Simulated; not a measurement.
# CH₇B₂N: single points with varied inputs, part 2 of 2

Gaussian basis; the settings change from run to run. The steps go on from the part before.

### Step 7. PBEsol/cc-pVTZ-DK

Set apart from the defaults: a grid of angular degree 23, high accuracy.

File in.yaml:

```yaml
crystal:
  periodic: [false, false, false]
  atoms:
    - {symbol: C, position_ang: [-0.552189, 1.610593, 0.505391]}
    - {symbol: B, position_ang: [-0.789075, 0.199048, -0.121734]}
    - {symbol: B, position_ang: [0.425685, -0.809563, -0.683448]}
    - {symbol: N, position_ang: [1.058394, -1.827640, 0.025745]}
    - {symbol: H, position_ang: [-1.298935, 1.888238, 1.254576]}
    - {symbol: H, position_ang: [-0.711620, 2.314868, -0.328113]}
    - {symbol: H, position_ang: [0.450300, 1.802822, 0.892366]}
    - {symbol: H, position_ang: [-1.941491, -0.109194, -0.308325]}
    - {symbol: H, position_ang: [0.804134, -0.651201, -1.820820]}
    - {symbol: H, position_ang: [1.780487, -2.404226, -0.371753]}
    - {symbol: H, position_ang: [0.839710, -2.070845, 0.976817]}
basis:
  gaussian: {orbitals: cc-pVTZ-DK, final_grid: {core_spheres: 8, valence_spheres: 7, degree: 23}}
hamiltonian: {xc: {name: PBEsol}}
accuracy: high
output: {forces: true}
```

The run is started by

```
$ dft run in.yaml --threads 2 --pin off --events-out ev --progress --plain --max-ram 4352MiB
```

The program printed (excerpt; [...] marks lines left out):

```text
Functional definition: PBEsol
  name "PBEsol"
  cite "Perdew et al., Phys. Rev. Lett. 100, 136406 (2008) doi:10.1103/PhysRevLett.100.136406"
  cite "Perdew, Burke & Ernzerhof, Phys. Rev. Lett. 77, 3865 (1996) doi:10.1103/PhysRevLett.77.3865"
  parent pbesol
[...]
3908 factors; integrals over basis functions are off by at most 1.9e-8 eV
[...]
mean field -3972.98389201 eV, -146.0044650461 hartree, gradient 7.1e-8 eV, S^2 0.000000; 0 other end points of the search recorded, 0 dependent functions left out
[...]
reference -3972.98389625 eV, -146.0044652021 hartree; 15, 15 occupied and 203, 203 virtual orbitals, 3908 factors
Total energy: -3972.98389625 eV, -146.0044652021 hartree
Relativity: scalar
Atom 0 at    -0.552189     1.610593     0.505391 Å, force    -0.005396    -0.348225    -0.048402 eV/Å
Atom 1 at    -0.789075     0.199048    -0.121734 Å, force     0.299409     0.008729    -0.020339 eV/Å
Atom 2 at     0.425685    -0.809563    -0.683448 Å, force    -0.256273     0.173593     0.193985 eV/Å
Atom 3 at     1.058394    -1.827640     0.025745 Å, force    -0.120851     0.233646    -0.204277 eV/Å
Atom 4 at    -1.298935     1.888238     1.254576 Å, force    -0.229206     0.095059     0.179928 eV/Å
Atom 5 at    -0.711620     2.314868    -0.328113 Å, force    -0.058137     0.189270    -0.214287 eV/Å
Atom 6 at     0.450300     1.802822     0.892366 Å, force     0.281148     0.062639     0.089348 eV/Å
Atom 7 at    -1.941491    -0.109194    -0.308325 Å, force    -0.221590    -0.042668    -0.037395 eV/Å
Atom 8 at     0.804134    -0.651201    -1.820820 Å, force     0.068132     0.022821    -0.201289 eV/Å
Atom 9 at     1.780487    -2.404226    -0.371753 Å, force     0.351398    -0.284398    -0.187849 eV/Å
Atom 10 at     0.839710    -2.070845     0.976817 Å, force    -0.108635    -0.110467     0.450577 eV/Å
Dipole moment:     0.212384    -0.185831     0.237362 e Å
```

It took 17 s on 2 threads of Arm Neoverse V2, shared host; peak memory 1.1 GiB.

Largest force 0.490 eV/Å, dipole 1.77 D.

### Step 8. B2GP-PLYP/def2-SVP

Options: atoms shaken by 0.08 Å, finite nuclei, the search for lower states set to off.

File in.yaml:

```yaml
crystal:
  periodic: [false, false, false]
  atoms:
    - {symbol: C, position_ang: [-0.428195, 1.743162, 0.435506]}
    - {symbol: B, position_ang: [-0.699759, 0.358369, 0.045553]}
    - {symbol: B, position_ang: [0.421564, -0.793382, -0.697264]}
    - {symbol: N, position_ang: [1.081348, -1.814757, 0.007492]}
    - {symbol: H, position_ang: [-1.301285, 1.887978, 1.278880]}
    - {symbol: H, position_ang: [-0.599616, 2.301765, -0.212444]}
    - {symbol: H, position_ang: [0.557963, 1.601938, 0.992598]}
    - {symbol: H, position_ang: [-1.878968, -0.043380, -0.269483]}
    - {symbol: H, position_ang: [0.967003, -0.673207, -1.923395]}
    - {symbol: H, position_ang: [1.722235, -2.307916, -0.560390]}
    - {symbol: H, position_ang: [0.910416, -2.029586, 0.960497]}
basis:
  gaussian: {orbitals: def2-SVP, nuclear_model: gaussian}
hamiltonian: {xc: {name: B2GP-PLYP}}
scf: {lower_state_search: off}
```

Launched as before.

The program printed (excerpt; [...] marks lines left out):

```text
Functional definition: B2GP-PLYP
  name "B2GP-PLYP"
  cite "Karton, Tarnopolsky, Lamère, Schatz & Martin, J. Phys. Chem. A 112, 12868 (2008) doi:10.1021/jp801805p"
  cite "Becke, Phys. Rev. A 38, 3098 (1988) doi:10.1103/PhysRevA.38.3098"
  cite "Lee, Yang & Parr, Phys. Rev. B 37, 785 (1988) doi:10.1103/PhysRevB.37.785"
[...]
939 factors; integrals over basis functions are off by at most 1.1e-3 eV
[...]
mean field -3977.01593238 eV, -146.1526397966 hartree, gradient 5.4e-6 eV, S^2 0.000000; 0 other end points of the search recorded, 0 dependent functions left out
4 core orbitals not correlated: weight in the atoms' cores, before any rotation towards them, 1.000 or more for the frozen orbitals, at most 0.000 for the correlated occupied ones
reference -3977.01605323 eV, -146.1526442378 hartree; 11, 11 occupied and 76, 76 virtual orbitals, 939 factors
second order -15.25868737 eV of doubles, -0.00000000 eV of singles
Total energy: -3982.50918068 eV, -146.3545129484 hartree
Checks for a lower state left out: stability, starts, cluster_reference, orbital_swaps, neighbouring_geometries, increment
```

Run time: 1 s. Hardware: 2 threads of Arm Neoverse V2, shared host.

### Step 9. r2SCANh/def2-TZVPD

This run has finite nuclei.

File in.yaml:

```yaml
crystal:
  periodic: [false, false, false]
  atoms:
    - {symbol: C, position_ang: [-0.552189, 1.610593, 0.505391]}
    - {symbol: B, position_ang: [-0.789075, 0.199048, -0.121734]}
    - {symbol: B, position_ang: [0.425685, -0.809563, -0.683448]}
    - {symbol: N, position_ang: [1.058394, -1.827640, 0.025745]}
    - {symbol: H, position_ang: [-1.298935, 1.888238, 1.254576]}
    - {symbol: H, position_ang: [-0.711620, 2.314868, -0.328113]}
    - {symbol: H, position_ang: [0.450300, 1.802822, 0.892366]}
    - {symbol: H, position_ang: [-1.941491, -0.109194, -0.308325]}
    - {symbol: H, position_ang: [0.804134, -0.651201, -1.820820]}
    - {symbol: H, position_ang: [1.780487, -2.404226, -0.371753]}
    - {symbol: H, position_ang: [0.839710, -2.070845, 0.976817]}
basis:
  gaussian: {orbitals: def2-TZVPD, nuclear_model: gaussian}
hamiltonian: {xc: {name: r2SCANh}}
```

Same command.

The program printed (excerpt; [...] marks lines left out):

```text
Functional definition: r2SCANh
  name "r2SCANh"
  cite "Bursch, Neugebauer, Ehlert & Grimme, J. Chem. Phys. 156, 134105 (2022) doi:10.1063/5.0086040"
  cite "Furness, Kaplan, Ning, Perdew & Sun, J. Phys. Chem. Lett. 11, 8208 (2020) doi:10.1021/acs.jpclett.0c02405"
  cite "Furness, Kaplan, Ning, Perdew & Sun, J. Phys. Chem. Lett. 11, 9248 (2020) doi:10.1021/acs.jpclett.0c03077"
  parent r2scan
[...]
1040 factors; their error is unknown
[...]
mean field -3992.88665857 eV, -146.7358782265 hartree, gradient 4.0e-5 eV, S^2 0.000000; 0 other end points of the search recorded, 0 dependent functions left out
reference -3992.88667495 eV, -146.7358788288 hartree; 15, 15 occupied and 196, 196 virtual orbitals, 1040 factors
Total energy: -3992.88667495 eV, -146.7358788288 hartree
```

Wall time 6 s (2 threads of Arm Neoverse V2, shared host).

### Step 10. CCSD/def2-SVPD

This run has multiplicity 3, relativity set to none.

Changes to in.yaml since step 9:

```diff
@@ -15,3 +15,5 @@
 basis:
-  gaussian: {orbitals: def2-TZVPD, nuclear_model: gaussian}
-hamiltonian: {xc: {name: r2SCANh}}
+  gaussian: {orbitals: def2-SVPD}
+magnetization: {spin_polarized: true, initial_magnetization: 2}
+hamiltonian: {xc: {name: HF}, pseudopotentials: {relativity: none}}
+correlation: {method: ccsd}
```

Same command.

The program printed (excerpt; [...] marks lines left out):

```text
Functional definition: HF
  name "HF"
  cite "Fock, Z. Phys. 61, 126 (1930) doi:10.1007/BF01340294"
  parent pbe
[...]
1347 factors; integrals over basis functions are off by at most 9.8e-4 eV
[...]
mean field -3960.01115305 eV, -145.5277256827 hartree, gradient 2.4e-6 eV, S^2 2.013888; 5 other end points of the search recorded, 0 dependent functions left out
determinant -3960.01115305 eV, -145.5277256827 hartree, with singles and doubles -3975.08285899 eV, -146.0816006600 hartree
determinant -3958.46957839 eV, -145.4710738587 hartree, with singles and doubles -3973.49175246 eV, -146.0231285736 hartree
determinant -3958.44363604 eV, -145.4701204949 hartree, with singles and doubles -3972.85988004 eV, -145.9999076903 hartree
determinant -3958.38414388 eV, -145.4679341984 hartree, with singles and doubles -3973.61450843 eV, -146.0276397722 hartree
determinant -3958.22500820 eV, -145.4620860700 hartree, with singles and doubles -3972.85461808 eV, -145.9997143170 hartree
determinant -3958.19870409 eV, -145.4611194120 hartree, with singles and doubles -3972.88657646 eV, -146.0008887658 hartree
4 core orbitals not correlated: weight in the atoms' cores, before any rotation towards them, 1.000 or more for the frozen orbitals, at most 0.000 for the correlated occupied ones
reference -3960.01115305 eV, -145.5277256827 hartree; 12, 10 occupied and 120, 122 virtual orbitals, 1347 factors
second order -13.58845442 eV of doubles, -0.00000000 eV of singles
cycle   1  -15.01209907 eV  change   -5.3e-1 eV  update   2.8e-2
[...]
cycle  12  -15.04498341 eV  change    1.6e-6 eV  update   1.7e-5
Total energy: -3975.05613646 eV, -146.0806186251 hartree
```

It took 72 s on 2 threads of Arm Neoverse V2, shared host; peak memory 2.1 GiB.

⟨S²⟩ 2.014, T1 0.021.

### Step 11. The runs in one table

| level | charge | multiplicity | geometry | functions | energy (eV) | time |
| --- | --- | --- | --- | --- | --- | --- |
| CAM-B3LYP/x2c-TZVPPall | 0 | 1 | relaxed | 222 | -3995.157 | 2.8 s |
| r2SCANh/aug-cc-pVTZ | 0 | 1 | relaxed | 345 | -3992.956 | 9 s |
| wPBEh/def2-TZVPP | 0 | 1 | shaken | 222 | -3990.651 | 3.8 s |
| B2GP-PLYP/cc-pVTZ | 0 | 1 | relaxed, point charge | 218 | -3991.062 | 15 s |
| SVWN5/cc-pVDZ | 0 | 1 | relaxed | 91 | -3954.900 | 0.5 s |
| PBEsol/cc-pVTZ-DK | 0 | 1 | relaxed | 218 | -3972.984 | 17 s |
| B2GP-PLYP/def2-SVP | 0 | 1 | shaken | 91 | -3982.509 | 1 s |
| r2SCANh/def2-TZVPD | 0 | 1 | relaxed | 211 | -3992.887 | 6 s |
| CCSD/def2-SVPD | 0 | 3 | relaxed | 136 | -3975.056 | 72 s |

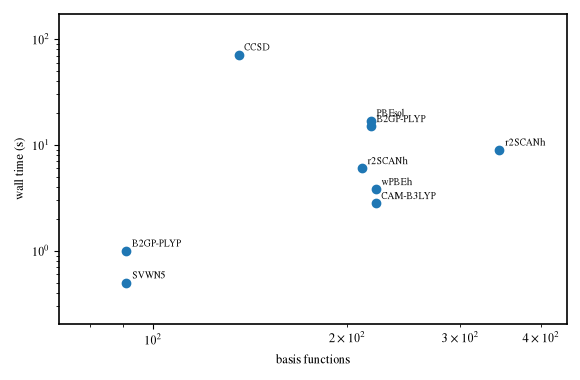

Wall time against the number of basis functions (shared host).

### Step 12. Results

The summary covers parts 1 to 2.

| quantity | value |
| --- | --- |
| runs | 9 |
| quickest | SVWN5/cc-pVDZ, 0.5 s |
| slowest | CCSD/def2-SVPD, 72 s |
| spread of total energies, same state and geometry | 40.3 eV |

What this shows: CCSD/def2-SVPD took 143 times as long as SVWN5/cc-pVDZ. The jobs differ in tasks and options as well as level. The totals spread over 40 eV; they can't be compared across methods or bases. At the PBE0-D4/def2-TZVP geometry and in the same state, runs without warnings or point charges leave forces up to 0.49 eV/Å (PBEsol/cc-pVTZ-DK), against 3.2 eV/Å where the atoms were moved.
